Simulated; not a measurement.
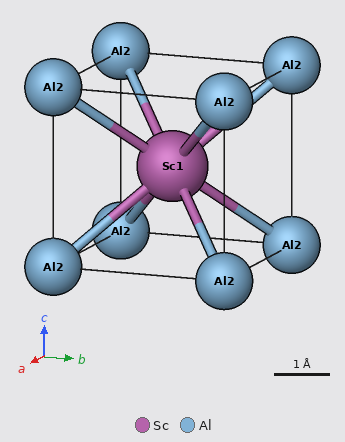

*The starting structure (ball-and-stick view of the cell of the calculation, seen slightly off an axis; atoms are numbered from 1 in the order of the input).*

Near neighbours in the crystal (not all of them lie inside the picture): Sc has 8 Al at 2.92 Å; Al has 8 Sc at 2.92 Å.

**Run report: ScAl, geometry relaxation**

System: ScAl (Pm-3m, 2 atoms in the cell).
Method: DFT PBE, scalar-relativistic, plane waves, PAW, no spin polarisation.

The structure derives from a Materials Project entry. It belongs to a series of runs on one base structure; here: relaxed kmesh: [12, 12, 12] Gamma-centred. Figures and captions count atoms from 1; the log counts them from 0 in places.

The program's output
```
Engine: dft, x86_64-unknown-linux-gnu
Pseudopotentials: kind: paw
Pseudopotential: Sc, paw, valence charge 11, recommended cutoff 420 eV (normal), Sc.paw
Pseudopotential: Al, paw, valence charge 3, recommended cutoff 420 eV (normal), Al.paw
Functional definition: PBE
  parameter kappa = 0.804
  parameter beta = 0.06672455060314922
  exchange = pbe_x(kappa = kappa, mu = beta*pi^2/3)
  correlation = pbe_c(beta = beta)
Crystal: 2 atoms, lattice volume = 38.285 Å³
Basis set: ecut = 420 eV, 739 PW (Γ), exchange–correlation on 48×48×48 points (8 copies of the dense FFT grid, shifted against one another)
Bands: 11, of which v1, the nominal top of the filled ones, is band 7 counted from 1 (6 counted from 0)
Symmetry: 48 space group operations
Space group: Pm-3m (ITA 221), of the structure as read, at distance tolerance 3.4e-5 Å
k-points: 84 of 1728
Non-local potential: Sc, projectors of the file, l = 0: 3, l = 1: 2, l = 2: 3, l = 3: 1
Non-local potential: Al, projectors of the file, l = 0: 2, l = 1: 2, l = 2: 1
PAW form: soft (Blöchl's): semilocal exchange-correlation on the pseudo side does not see the compensation charge
PAW one-centre angular grid: Sc, 590 points (default); XC on 64 Gauss nodes
PAW one-centre angular grid: Al, 110 points (default); XC on 64 Gauss nodes
Initial density: superposition of atomic densities (neutral atoms: chi_scale 0, normalization atom), corrected by the library's trained network
Initial wavefunctions: pseudopotential atomic-orbital guess
Functional: x = pbe(κ = 0.804, μ = 0.2195149727645171), c = pbe(β = 0.06672455060314922)
SCF iter   1: F=—  HF=-2674.212423 eV  |F-HF|=—  |Δ(HF+E_count)|=         —  Δρ=1.91e-3  dr2=2.85e-3  ethr=1.77e-3  ⟨swp⟩=5.0  Hψ=4883  notcnv=0
preconditioner: auto → none  [metal: Δε(μ)=0.056 eV  Ē_g=4.943 eV  σ=0.100 eV  W_gap=0.30  n_scr=6 (ndim 8)  ℏωp=14.7 eV  f_vac=0.000  D(μ)=0.76/eV (n_scr^D=6)  sad-step TF]
SCF iter   2: F=—  HF=-2674.211488 eV  |F-HF|=—  |Δ(HF+E_count)|=   9.35e-4  Δρ=8.79e-4  dr2=5.81e-4  ethr=2.03e-5  ⟨swp⟩=1.0  Hψ=1597  notcnv=0
SCF iter   3: F=—  HF=-2674.211307 eV  |F-HF|=—  |Δ(HF+E_count)|=   1.82e-4  Δρ=1.49e-4  dr2=6.82e-6  ethr=4.15e-6  ⟨swp⟩=2.0  Hψ=1169  notcnv=0
SCF iter   4: F=—  HF=-2674.211331 eV  |F-HF|=—  |Δ(HF+E_count)|=   2.40e-5  Δρ=4.22e-5  dr2=5.73e-7  ethr=4.87e-8  ⟨swp⟩=2.0  Hψ=1174  notcnv=0
iter 5 did not close the SCF: its close was put off for the readings that it lacked (scf_convergence_deferred on its scf_iter line)
SCF iter   5: F=-2674.211331 eV  HF=-2674.211331 eV  |F-HF|=2.92e-10  |Δ(HF+E_count)|=   4.59e-8  Δρ=2.66e-6  dr2=1.41e-9  ethr=4.10e-9  ⟨swp⟩=2.0  Hψ=1134  notcnv=0
SCF iter   6: F=-2674.211331 eV  HF=-2674.211331 eV  |F-HF|=1.36e-11  |Δ(HF+E_count)|=  8.67e-10  Δρ=3.01e-7  dr2=2.36e-11  ethr=1.01e-11  ⟨swp⟩=1.9  Hψ=2584  notcnv=0
SCF 1 converged in 6 iterations: F = -2674.211331 eV  dr2 = 2.36e-11
  greatest PAW one-centre occupation: 0.998 electrons in one spin orbital (limit 2), on the Sc atom at site 0 (counted from 0), in its partial waves of l = 0
relax step   1: F+E_penalty+E_count = -2674.21133082 eV  Δ(F+E_penalty+E_count) = +0.000e0 eV  max|allowed force component| = 7.371e-30 eV/Å  Δτ_max = 0.0000 Å  P = +0.591 GPa  Ω = 38.285 Å³  (6 SCF iters, dr2 threshold 1.00e-7 eV, accepted)
Crystal: 2 atoms, lattice volume = 38.776 Å³
Initial density: handed on by an earlier stage of this run
Initial wavefunctions: those handed on with the density
iter 1 solved again at ethr=3.66e-7 eV; its pass at ethr=3.10e-3 eV (dr2=5.12e-5 eV) is discarded
SCF iter   1: F=—  HF=-2674.211514 eV  |F-HF|=—  |Δ(HF+E_count)|=         —  Δρ=3.18e-4  dr2=5.45e-5  ethr=3.66e-7  ⟨swp⟩=2.0  Hψ=6392  notcnv=0
preconditioner: auto → none  [metal: Δε(μ)=0.035 eV  Ē_g=4.924 eV  σ=0.100 eV  W_gap=0.20  n_scr=6 (ndim 8)  ℏωp=14.6 eV  f_vac=0.000  D(μ)=0.80/eV (n_scr^D=6)]
SCF iter   2: F=—  HF=-2674.211514 eV  |F-HF|=—  |Δ(HF+E_count)|=   1.38e-7  Δρ=1.59e-4  dr2=1.08e-5  ethr=3.66e-7  ⟨swp⟩=2.0  Hψ=1162  notcnv=0
SCF iter   3: F=—  HF=-2674.211510 eV  |F-HF|=—  |Δ(HF+E_count)|=   4.19e-6  Δρ=9.30e-5  dr2=4.60e-6  ethr=7.74e-8  ⟨swp⟩=2.9  Hψ=1516  notcnv=0
SCF iter   4: F=-2674.211509 eV  HF=-2674.211509 eV  |F-HF|=1.69e-9  |Δ(HF+E_count)|=   1.55e-6  Δρ=6.51e-6  dr2=1.61e-8  ethr=1.43e-9  ⟨swp⟩=3.0  Hψ=3287  notcnv=0
SCF 2 converged in 4 iterations: F = -2674.211509 eV  dr2 = 1.61e-8
relax step   2: F+E_penalty+E_count = -2674.21150853 eV  Δ(F+E_penalty+E_count) = -1.777e-4 eV  max|allowed force component| = 1.583e-29 eV/Å  Δτ_max = 0.0000 Å  P = -0.376 GPa  Ω = 38.776 Å³  energy of the carried Pulay correction = -1.380e-4 eV  (4 SCF iters, dr2 threshold 2.00e-7 eV, accepted)
Crystal: 2 atoms, lattice volume = 38.584 Å³
iter 1 solved again at ethr=5.17e-8 eV; its pass at ethr=3.10e-3 eV (dr2=7.23e-6 eV) is discarded
SCF iter   1: F=—  HF=-2674.211774 eV  |F-HF|=—  |Δ(HF+E_count)|=         —  Δρ=1.19e-4  dr2=7.91e-6  ethr=5.17e-8  ⟨swp⟩=2.0  Hψ=6288  notcnv=0
preconditioner: auto → none  [metal: Δε(μ)=0.030 eV  Ē_g=4.940 eV  σ=0.100 eV  W_gap=0.17  n_scr=6 (ndim 8)  ℏωp=14.6 eV  f_vac=0.000  D(μ)=0.79/eV (n_scr^D=6)]
SCF iter   2: F=—  HF=-2674.211792 eV  |F-HF|=—  |Δ(HF+E_count)|=   1.84e-5  Δρ=6.05e-5  dr2=1.59e-6  ethr=5.17e-8  ⟨swp⟩=2.0  Hψ=1169  notcnv=0
SCF iter   3: F=—  HF=-2674.211792 eV  |F-HF|=—  |Δ(HF+E_count)|=   6.33e-7  Δρ=3.48e-5  dr2=6.43e-7  ethr=1.13e-8  ⟨swp⟩=2.9  Hψ=1506  notcnv=0
SCF iter   4: F=-2674.211791 eV  HF=-2674.211791 eV  |F-HF|=5.65e-10  |Δ(HF+E_count)|=   2.24e-7  Δρ=2.50e-6  dr2=2.50e-9  ethr=1.43e-9  ⟨swp⟩=2.2  Hψ=3018  notcnv=0
SCF 3 converged in 4 iterations: F = -2674.211791 eV  dr2 = 2.50e-9
relax step   3: F+E_penalty+E_count = -2674.21179136 eV  Δ(F+E_penalty+E_count) = -2.828e-4 eV  max|allowed force component| = 4.819e-30 eV/Å  Δτ_max = 0.0000 Å  P = -0.003 GPa  Ω = 38.584 Å³  energy of the carried Pulay correction = -8.410e-5 eV  (4 SCF iters, dr2 threshold 2.00e-7 eV, accepted)
Initial wavefunctions: pseudopotential atomic-orbital guess (no wavefunctions were taken with the density)
iter 1 solved again at ethr=4.08e-9 eV; its pass at ethr=3.10e-3 eV (dr2=5.71e-7 eV) is discarded
SCF iter   1: F=—  HF=-2674.211860 eV  |F-HF|=—  |Δ(HF+E_count)|=         —  Δρ=1.13e-5  dr2=9.35e-9  ethr=4.08e-9  ⟨swp⟩=3.0  Hψ=7791  notcnv=0
preconditioner: auto → none  [metal: Δε(μ)=0.030 eV  Ē_g=4.941 eV  σ=0.100 eV  W_gap=0.17  n_scr=6 (ndim 8)  ℏωp=14.6 eV  f_vac=0.000  D(μ)=0.79/eV (n_scr^D=6)]
SCF iter   2: F=—  HF=-2674.211881 eV  |F-HF|=—  |Δ(HF+E_count)|=   2.14e-5  Δρ=5.70e-6  dr2=3.25e-9  ethr=6.68e-11  ⟨swp⟩=2.0  Hψ=1519  notcnv=0
SCF iter   3: F=—  HF=-2674.211881 eV  |F-HF|=—  |Δ(HF+E_count)|=   4.13e-9  Δρ=2.31e-6  dr2=1.07e-9  ethr=2.32e-11  ⟨swp⟩=2.3  Hψ=1291  notcnv=0
SCF iter   4: F=—  HF=-2674.211881 eV  |F-HF|=—  |Δ(HF+E_count)|=  3.92e-10  Δρ=3.65e-7  dr2=2.70e-11  ethr=7.65e-12  ⟨swp⟩=2.9  Hψ=1516  notcnv=0
SCF iter   5: F=-2674.211881 eV  HF=-2674.211881 eV  |F-HF|=1.36e-12  |Δ(HF+E_count)|=  7.73e-12  Δρ=6.65e-8  dr2=4.25e-13  ethr=1.00e-12  ⟨swp⟩=4.0  Hψ=3050  notcnv=0
SCF 4 converged in 5 iterations: F = -2674.211881 eV  dr2 = 4.25e-13
relax step   4: F+E_penalty+E_count = -2674.21188148 eV  Δ(F+E_penalty+E_count) = -9.012e-5 eV  max|allowed force component| = 6.278e-30 eV/Å  Δτ_max = 0.0000 Å  P = -0.001 GPa  Ω = 38.584 Å³  stress off target by 8.37e-4 GPa  SCF on the basis re-selected at this cell (its energy is not comparable with the rows above)  (5 SCF iters)
```

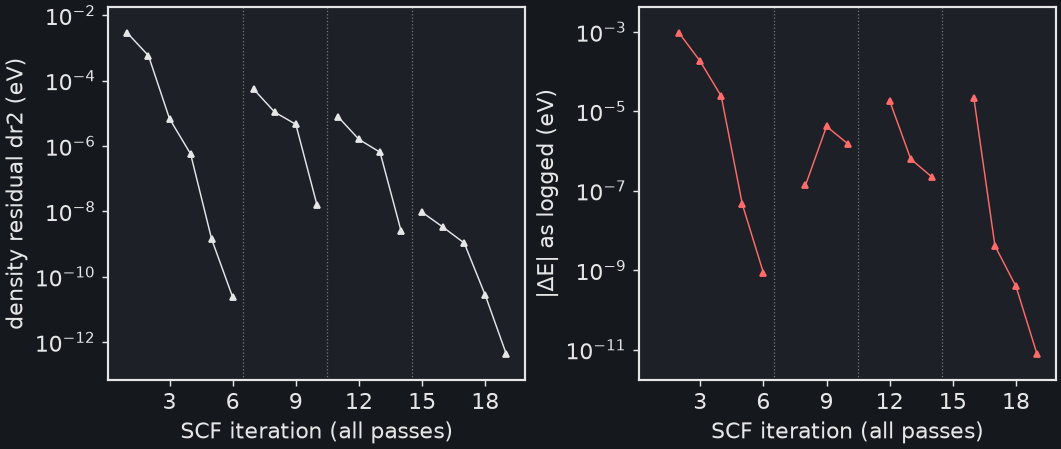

*Convergence of the self-consistent field: density residual dr2 and size of the energy change against the SCF iteration. The dotted lines part the SCF passes of the relaxation: geometry steps, rejected trials and re-solves on a re-selected basis.*

The passes take 6, 4, 4 and 5 iterations.

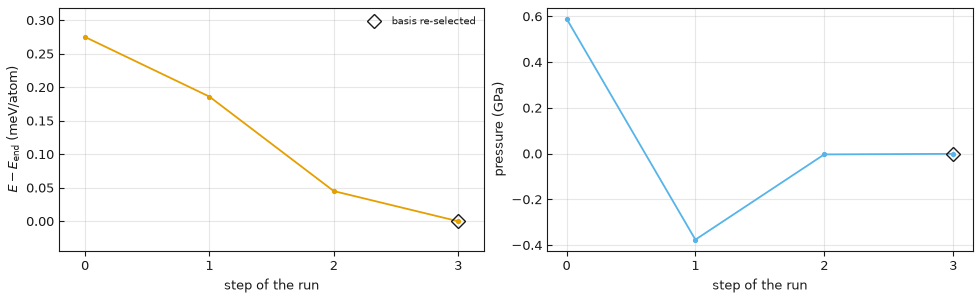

*Progress of the relaxation, step by step (the first geometry is step 0 here and step 1 in the log).*

No atom moves by more than 0.005 Å relative to the cell. After 2 geometry steps the energy has fallen by 0.2 meV per atom. All forces vanish by symmetry, so only the cell relaxes. Pressure: 0.59 GPa at the start and 0.00 GPa at the end. A last SCF at the same geometry on a re-selected plane-wave basis shifts the energy by next to nothing (0.0 meV per atom).

```
basis re-selected at this cell: Δ(F+E_penalty+E_count) = -9.012e-5 eV, ΔP = +0.002 GPa vs the last step (what re-selecting the basis moved, of the pressure what is left beyond the Pulay correction that the steps carried, after the strain that the cell walked since its last selection, with what the two solves' SCF thresholds leave and, on support functions, any second-order correction that the steps lacked; it is no measure of the basis error at this ecutwfc). This SCF's stress stands 8.37e-4 GPa from its target on what of the cell is left free (relax.cell.stress_tol is 5.00e-2 GPa) and its largest allowed force component is 6.28e-30 eV/Å (relax.f_tol is 1.00e-2 eV/Å): within both
SCF converged after 5 iterations
Free energy (F): -2674.211881 eV
Harris-Foulkes:  -2674.211881 eV  (|F-HF|=1.36e-12)
Internal energy: -2674.207922 eV  (E = F + TS)
E sigma→0 (E₀):  -2674.209902 eV
Entropy (-TS):   -0.003959 eV (-1.980 meV/atom)
Fermi energy:    9.529047 eV
--- Per-component energies (eV) ---
  E_band       = -152.619916
  E_kinetic    = 284.551809
  E_local      = -920.162998  (includes V_loc(G=0)·N_el)
  E_nonlocal   = 93.598435
  E_hartree    = 334.105119
  E_xc         = -144.466355
  E_vxc        = -158.656210  (∫ρ·V_xc dr)
  E_paw        = -1423.157908  (= ΣΔE_a)
  E_vpaw       = -120.161190  (= ΣTr[D̂ρ^β])
  E_aug_tail   = 0.000007  (compensation charges beyond the density's cutoff)
  E_ewald      = -898.676031
  E_smearing   = -0.003959  (= −TS)
  E_closure    = 0.000000  (closes the sum)
  Σ components = -2674.211881   (vs F -2674.211881, Δ=0.00e0)
--- Forces (eV/Å), atoms counted from 1 ---
  atom   1  Sc    -0.00000000    -0.00000000     0.00000000
  atom   2  Al    -0.00000000     0.00000000     0.00000000
  max |Σ_I F_I| component: 1.27e-29 eV/Å
--- Stress (GPa, compression-positive) ---
       -0.000837      -0.000000      -0.000000
       -0.000000      -0.000837      -0.000000
       -0.000000      -0.000000      -0.000837
  P = ⅓ Tr σ = -0.0008 GPa (-0.008 kbar)
--- Band table (eV; the first three rows and the last of 84) ---
  k-point 0: bands = ["-39.9400", "-18.5217", "-18.5217", "-18.5217", "1.1074", "8.8870", "8.8870", "12.2221", "12.2221", "12.2221", "13.2293"]
  k-point 1: bands = ["-39.9391", "-18.5335", "-18.5207", "-18.5207", "1.2057", "8.7853", "8.9370", "11.9003", "11.9003", "12.2366", "12.9455"]
  k-point 2: bands = ["-39.9365", "-18.5655", "-18.5179", "-18.5179", "1.4964", "8.3935", "9.0802", "11.3953", "11.3953", "12.2767", "12.5402"]
  k-point 83: bands = ["-39.8990", "-18.6470", "-18.6470", "-18.6470", "7.0145", "7.0145", "7.0145", "9.0277", "12.4149", "12.4149", "12.4149"]
--- Relaxed structure (3 steps of the walk, 3 accepted, 1 SCFs on fresh bases) ---
  F+E_penalty+E_count = -2674.21188148 eV   max|allowed force component| = 6.278e-30 eV/Å   (the final SCF, on the basis selected at the relaxed cell)
  cell:  # Å, volume = 38.5836 Å³
    - [3.3790994136647496, -6.419766481290786e-35, 6.419766481290786e-35]
    - [0.0, 3.3790994136647496, -3.209883240645393e-35]
    - [1.2839532962581572e-34, -3.209883240645393e-35, 3.3790994136647496]
  atoms:
    - { symbol: Sc, position: [0.5, 0.5, 0.5] }
    - { symbol: Al, position: [-7.579186453182366e-47, 9.672700647088436e-37, -3.57145870043194e-36] }
```

Trajectory as extended XYZ (Å, eV, eV/Å), 4 frames, from step=1 to step=4
```
2
Lattice="3.3703 0.0000 0.0000 0.0000 3.3703 0.0000 0.0000 0.0000 3.3703" Properties=species:S:1:pos:R:3:forces:R:3 step=1 energy=-2674.21133 pressure_GPa=0.59
Sc    1.6852    1.6852    1.6852    0.0000   0.0000   0.0000
Al    0.0000    0.0000    0.0000    0.0000   0.0000   0.0000
2
Lattice="3.3847 0.0000 0.0000 0.0000 3.3847 0.0000 0.0000 0.0000 3.3847" Properties=species:S:1:pos:R:3:forces:R:3 step=2 energy=-2674.21151 pressure_GPa=-0.38
Sc    1.6924    1.6924    1.6924    0.0000   0.0000   0.0000
Al    0.0000    0.0000    0.0000    0.0000   0.0000   0.0000
2
Lattice="3.3791 0.0000 0.0000 0.0000 3.3791 0.0000 0.0000 0.0000 3.3791" Properties=species:S:1:pos:R:3:forces:R:3 step=3 energy=-2674.21179 pressure_GPa=-0.00
Sc    1.6896    1.6896    1.6896    0.0000   0.0000   0.0000
Al    0.0000    0.0000    0.0000    0.0000   0.0000   0.0000
2
Lattice="3.3791 0.0000 0.0000 0.0000 3.3791 0.0000 0.0000 0.0000 3.3791" Properties=species:S:1:pos:R:3:forces:R:3 step=4 energy=-2674.21188 pressure_GPa=-0.00
Sc    1.6896    1.6896    1.6896    0.0000   0.0000   0.0000
Al    0.0000    0.0000    0.0000    0.0000   0.0000   0.0000
```

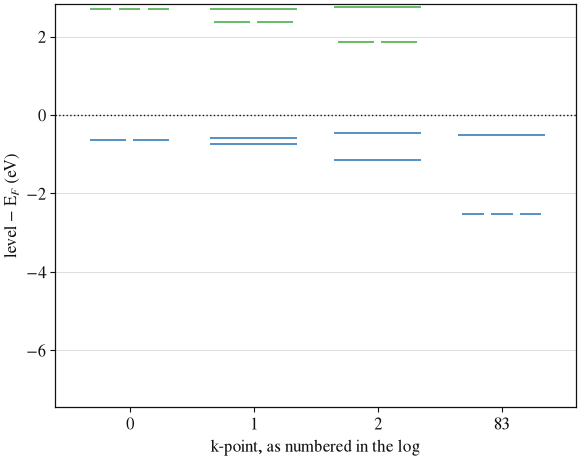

*Kohn–Sham levels near the Fermi level (dotted) at the few k-points that the log prints; levels within 0.02 eV of each other stand side by side.*

The system is metallic on the full mesh.

This output came from the following input.

The input
```yaml
crystal:
  lattice:
    - [3.37034897, 0.0, 0.0]
    - [0.0, 3.37034897, 0.0]
    - [0.0, 0.0, 3.37034897]
  atoms:
    - { symbol: Sc, position: [0.5, 0.5, 0.5] }
    - { symbol: Al, position: [0.0, 0.0, 0.0] }
basis:
  ecutwfc: 420
kpoints:
  mp_grid: { grid: [12, 12, 12] }
hamiltonian:
  xc: pbe
scf:
  occupations: { method: gaussian, width: 0.1 }
output:
  forces: true
  stress: true
  eigenvalues: true
relax:
  adjacent_minimum: "off"
  f_tol: 0.01
  max_steps: 60
  cell: { stress_tol: 0.05 }
```

Launch command:
```bash
dft run input.yaml --threads 1 --pin off --max-ram 2560MiB --backend cpu --events-out ev --progress --plain --runs-dir out
```

Results in brief

- outcome: converged
- space group (tolerance 0.01 Å): Pm-3m (221)
- electrons treated: 14
- free energy: −2674.2119 eV
- Fermi energy: 9.529 eV
- gap on the k-point mesh: none (metallic)
- pressure: 0.00 GPa
- final volume: 38.58 Å³
- largest force (length of the vector) at the end: under 0.001 eV/Å
- final cell: a = 3.379 Å, b = 3.379 Å, c = 3.379 Å, α = 90.00°, β = 90.00°, γ = 90.00°
- hardware: 1 thread of Intel Xeon @ 2.70GHz, 189 GiB of memory available, shared host
- wall time: 8.3 s
- peak memory: 0.37 GiB
